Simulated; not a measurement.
# C3H8SSi: one molecule under many settings, part 2 of 2

Gaussian basis; the settings change from run to run. The steps go on from the part before.

## 8. wB97M-V/6-31G

This run has the search for lower states set to light.

File in.yaml:

```yaml
crystal:
  periodic: [false, false, false]
  atoms:
    - {symbol: C, position_ang: [-0.922515, 1.418953, 1.484279]}
    - {symbol: Si, position_ang: [-0.626313, 0.582790, -0.147624]}
    - {symbol: C, position_ang: [0.724049, -0.745823, -0.055517]}
    - {symbol: C, position_ang: [1.044800, -1.491027, -1.306902]}
    - {symbol: S, position_ang: [1.479059, -1.029533, 1.349925]}
    - {symbol: H, position_ang: [-1.231186, 0.692575, 2.238136]}
    - {symbol: H, position_ang: [-0.010953, 1.902648, 1.839595]}
    - {symbol: H, position_ang: [-1.705090, 2.175227, 1.384932]}
    - {symbol: H, position_ang: [-1.858619, -0.090035, -0.651746]}
    - {symbol: H, position_ang: [-0.200613, 1.556426, -1.194631]}
    - {symbol: H, position_ang: [0.144441, -1.988940, -1.685088]}
    - {symbol: H, position_ang: [1.831650, -2.229413, -1.150086]}
    - {symbol: H, position_ang: [1.351889, -0.788551, -2.090372]}
basis:
  gaussian: {orbitals: 6-31G}
hamiltonian: {xc: {name: wB97M-V}}
scf: {lower_state_search: light}
output: {forces: true}
```

Started as:

```
$ dft run in.yaml --threads 4 --pin off --events-out ev --progress --plain --max-ram 10444MiB
```

Log:

```text
Functional definition: wB97M-V
  name "wB97M-V"
  cite "Mardirossian & Head-Gordon, J. Chem. Phys. 144, 214110 (2016) doi:10.1063/1.4952647"
  cite "Becke, J. Chem. Phys. 107, 8554 (1997) doi:10.1063/1.475007"
  cite "Vydrov & Van Voorhis, J. Chem. Phys. 133, 244103 (2010) doi:10.1063/1.3521275"
  # Of w^i u^j: cxij and so on, Table III.
  parameter omega = 0.3/bohr
  parameter cx = 0.15
  parameter cx01 = 1.007
  parameter cx10 = 0.259
  parameter css00 = 0.443
  parameter css04 = -1.437
  parameter css10 = -4.535
  parameter css20 = -3.390
  parameter css43 = 4.278
  parameter cos00 = 1.000
  parameter cos10 = 1.358
  parameter cos20 = 2.924
  parameter cos21 = -8.812
  parameter cos60 = -1.390
  parameter cos61 = 9.142
  parameter b = 6.0
  parameter c = 0.01
  gx(w, u) = 1 - cx + cx01*u + cx10*w
  gss(w, u) = css00 + css04*u^4 + css10*w + css20*w^2 + css43*w^4*u^3
  gos(w, u) = cos00 + cos10*w + (cos20 + cos21*u)*w^2 + (cos60 + cos61*u)*w^6
  exchange = spin_sum(e_x_unif_sr(omega)*gx(b97_w, b97_u_x)) + cx*exact_x_sr(omega) + exact_x_lr(omega)
  correlation = spin_sum(e_c_pw_mod_same_spin*gss(b97_w, b97_u_same))
      + integral(e_c_pw_mod_opposite_spin*gos(b97_w_opposite, b97_u_opposite)) + vv10(b, c)
917 factors; integrals over basis functions are off by at most 1.9e-4 eV
332 factors; integrals over basis functions are off by at most 3.7e-6 eV
mean field evaluation 1: about -21945.0393 eV, gradient 3.2e1 eV
mean field evaluation 2: about -21946.4874 eV, gradient 2.2e1 eV
mean field evaluation 4: about -21947.6557 eV, gradient 1.4e0 eV
mean field evaluation 8: about -21947.8040 eV, gradient 2.1e-2 eV
mean field evaluation 16: about -21947.8040 eV, gradient 4.0e-5 eV
mean field -21947.80398441 eV, -806.5669196710 hartree, gradient 4.0e-5 eV, S^2 0.000000; 0 other end points of the search recorded, 0 dependent functions left out
the calculation of the forces begins
reference -21947.80402551 eV, -806.5669211816 hartree; 28, 28 occupied and 41, 41 virtual orbitals, 917 factors
Total energy: -21947.80402551 eV, -806.5669211816 hartree
Atom 0 at    -0.922515     1.418953     1.484279 Å, force    -0.082452     0.231304     0.449927 eV/Å
Atom 1 at    -0.626313     0.582790    -0.147624 Å, force    -0.193211     0.009619    -0.553376 eV/Å
Atom 2 at     0.724049    -0.745823    -0.055517 Å, force    -0.702312     0.222531    -1.439101 eV/Å
Atom 3 at     1.044800    -1.491027    -1.306902 Å, force    -0.074902    -0.018368    -0.272528 eV/Å
Atom 4 at     1.479059    -1.029533     1.349925 Å, force     1.092368    -0.436524     1.961661 eV/Å
Atom 5 at    -1.231186     0.692575     2.238136 Å, force    -0.019180    -0.022748     0.082877 eV/Å
Atom 6 at    -0.010953     1.902648     1.839595 Å, force     0.046649     0.042806     0.061230 eV/Å
Atom 7 at    -1.705090     2.175227     1.384932 Å, force    -0.042166     0.056079     0.040633 eV/Å
Atom 8 at    -1.858619    -0.090035    -0.651746 Å, force    -0.165661    -0.098181    -0.078718 eV/Å
Atom 9 at    -0.200613     1.556426    -1.194631 Å, force     0.061095     0.127153    -0.152662 eV/Å
Atom 10 at     0.144441    -1.988940    -1.685088 Å, force    -0.052379    -0.096745    -0.021376 eV/Å
Atom 11 at     1.831650    -2.229413    -1.150086 Å, force     0.050126    -0.054489    -0.011674 eV/Å
Atom 12 at     1.351889    -0.788551    -2.090372 Å, force     0.082026     0.037563    -0.066893 eV/Å
Dipole moment:    -0.234468     0.118122    -0.345075 e Å
```

Wall time 3.1 s (4 threads, shared host); peak memory 0.58 GiB.

Largest force 2.287 eV/Å, dipole 2.08 D.

## 9. SVWN5/aug-cc-pVTZ

in.yaml, as its differences from that of step 8:

```diff
@@ -17,5 +17,4 @@
 basis:
-  gaussian: {orbitals: 6-31G}
-hamiltonian: {xc: {name: wB97M-V}}
-scf: {lower_state_search: light}
+  gaussian: {orbitals: aug-cc-pVTZ}
+hamiltonian: {xc: {name: SVWN5}}
 output: {forces: true}
```

Same command.

Log:

```text
Functional definition: SVWN5
  name "SVWN5"
  cite "Dirac, Proc. Camb. Phil. Soc. 26, 376 (1930) doi:10.1017/S0305004100016108"
  cite "Slater, Phys. Rev. 81, 385 (1951) doi:10.1103/PhysRev.81.385"
  cite "Vosko, Wilk & Nusair, Can. J. Phys. 58, 1200 (1980) doi:10.1139/p80-159"
  exchange = slater_x
  correlation = vwn5_c
1774 factors; their error is unknown
mean field evaluation 1: about -21828.9992 eV, gradient 1.1e2 eV
mean field evaluation 2: about -21690.3757 eV, gradient 2.1e2 eV
mean field evaluation 4: about -21853.5896 eV, gradient 3.6e1 eV
mean field evaluation 8: about -21856.9346 eV, gradient 2.3e-1 eV
mean field evaluation 16: about -21856.8890 eV, gradient 7.2e-4 eV
mean field -21856.88895596 eV, -803.2258540000 hartree, gradient 2.5e-5 eV, S^2 0.000000; 0 other end points of the search recorded, 0 dependent functions left out
the calculation of the forces begins
reference -21856.88903337 eV, -803.2258568450 hartree; 28, 28 occupied and 394, 394 virtual orbitals, 1774 factors
Total energy: -21856.88903337 eV, -803.2258568450 hartree
Atom 0 at    -0.922515     1.418953     1.484279 Å, force     0.050938    -0.161028    -0.332870 eV/Å
Atom 1 at    -0.626313     0.582790    -0.147624 Å, force     0.185443    -0.082386     0.322537 eV/Å
Atom 2 at     0.724049    -0.745823    -0.055517 Å, force    -0.104650    -0.064246    -0.511874 eV/Å
Atom 3 at     1.044800    -1.491027    -1.306902 Å, force    -0.151870     0.344692     0.572387 eV/Å
Atom 4 at     1.479059    -1.029533     1.349925 Å, force     0.090464    -0.015451     0.227341 eV/Å
Atom 5 at    -1.231186     0.692575     2.238136 Å, force    -0.060621    -0.202375     0.180591 eV/Å
Atom 6 at    -0.010953     1.902648     1.839595 Å, force     0.246390     0.101754     0.080574 eV/Å
Atom 7 at    -1.705090     2.175227     1.384932 Å, force    -0.184582     0.175476    -0.032520 eV/Å
Atom 8 at    -1.858619    -0.090035    -0.651746 Å, force    -0.162779    -0.093883    -0.086095 eV/Å
Atom 9 at    -0.200613     1.556426    -1.194631 Å, force     0.055255     0.121960    -0.157144 eV/Å
Atom 10 at     0.144441    -1.988940    -1.685088 Å, force    -0.246975    -0.107959    -0.119688 eV/Å
Atom 11 at     1.831650    -2.229413    -1.150086 Å, force     0.231025    -0.206250     0.077034 eV/Å
Atom 12 at     1.351889    -0.788551    -2.090372 Å, force     0.051963     0.189697    -0.220275 eV/Å
Dipole moment:    -0.187168     0.092283    -0.280654 e Å
```

It took 3.6 s on 4 threads, shared host; peak memory 0.91 GiB.

Largest force 0.685 eV/Å, dipole 1.68 D.

## 10. RPA/6-31G

This run has relativity set to none.

in.yaml, as its differences from that of step 9:

```diff
@@ -17,4 +17,4 @@
 basis:
-  gaussian: {orbitals: aug-cc-pVTZ}
-hamiltonian: {xc: {name: SVWN5}}
-output: {forces: true}
+  gaussian: {orbitals: 6-31G}
+hamiltonian: {xc: {name: PBE0}, pseudopotentials: {relativity: none}}
+correlation: {method: rpa}
```

Launched as before.

Log:

```text
Functional definition: PBE0
  name "PBE0"
  cite "Adamo & Barone, J. Chem. Phys. 110, 6158 (1999) doi:10.1063/1.478522"
  cite "Perdew, Burke & Ernzerhof, Phys. Rev. Lett. 77, 3865 (1996) doi:10.1103/PhysRevLett.77.3865"
  parent pbe
  parameter a = 0.25
  parameter kappa = 0.804
  parameter beta = 0.06672455060314922
  exchange = (1 - a)*pbe_x(kappa = kappa, mu = beta*pi^2/3) + a*exact_x
  correlation = pbe_c(beta = beta)
917 factors; integrals over basis functions are off by at most 1.9e-4 eV
mean field evaluation 1: about -21934.1912 eV, gradient 4.7e1 eV
mean field evaluation 2: about -21934.4574 eV, gradient 4.7e1 eV
mean field evaluation 4: about -21939.2956 eV, gradient 1.3e1 eV
mean field evaluation 8: about -21939.7414 eV, gradient 6.0e-1 eV
mean field evaluation 16: about -21939.7424 eV, gradient 3.7e-5 eV
mean field -21939.74243267 eV, -806.2706631090 hartree, gradient 6.9e-6 eV, S^2 0.000000; 0 other end points of the search recorded, 0 dependent functions left out
13 core orbitals not correlated: weight in the atoms' cores, before any rotation towards them, 1.000 or more for the frozen orbitals, at most 0.000 for the correlated occupied ones
reference -21892.47590553 eV, -804.5336502751 hartree; 15, 15 occupied and 41, 41 virtual orbitals, 917 factors
Total energy: -21908.50756932 eV, -805.1228030528 hartree
```

Run time: 0.95 s. Hardware: 4 threads, shared host; peak memory 0.58 GiB.

## 11. The runs in one table

```csv
level,charge,multiplicity,geometry,functions,energy (eV),time
B97M-V/aug-cc-pVTZ,0,1,relaxed,422,-21951.684,17 s
PBE/cc-pVDZ,0,1,shaken,118,-21940.592,0.9 s
r2SCAN0/aug-cc-pVDZ,0,1,relaxed,195,-21950.672,6.5 s
r2SCAN/def2-TZVPD,0,1,relaxed,272,-21952.649,4.1 s
rPW86-PBE/6-31G*,-1,2,relaxed,99,-21978.627,12 s
SPW92/aug-pcseg-2,0,1,relaxed,422,-21856.836,4.5 s
wB97M-V/6-31G,0,1,relaxed,69,-21947.804,3.1 s
SVWN5/aug-cc-pVTZ,0,1,relaxed,422,-21856.889,3.6 s
RPA/6-31G,0,1,relaxed,69,-21908.508,0.95 s
```

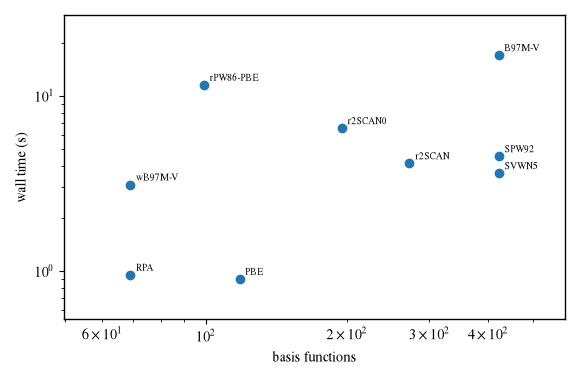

Wall time against the number of basis functions (shared host).

## 12. Results

The summary covers parts 1 to 2.

```
                                         quantity                     value
                                             runs                         9
                                         quickest        PBE/cc-pVDZ, 0.9 s
                                          slowest  B97M-V/aug-cc-pVTZ, 17 s
spread of total energies, same state and geometry                   95.8 eV
                  dipole, same state and geometry            1.58 to 2.08 D
```

**Reading.** B97M-V/aug-cc-pVTZ took 19 times as long as PBE/cc-pVDZ. The jobs differ in tasks and options as well as level. Total energies at one charge and spin differ by 96 eV between levels, so only differences within one level mean anything. At the PBE0-D4/def2-TZVP geometry and in the same state, runs without warnings or point charges leave forces up to 2.29 eV/Å (wB97M-V/6-31G). At that geometry and state the dipole changes by 31 % between the lowest and highest value.
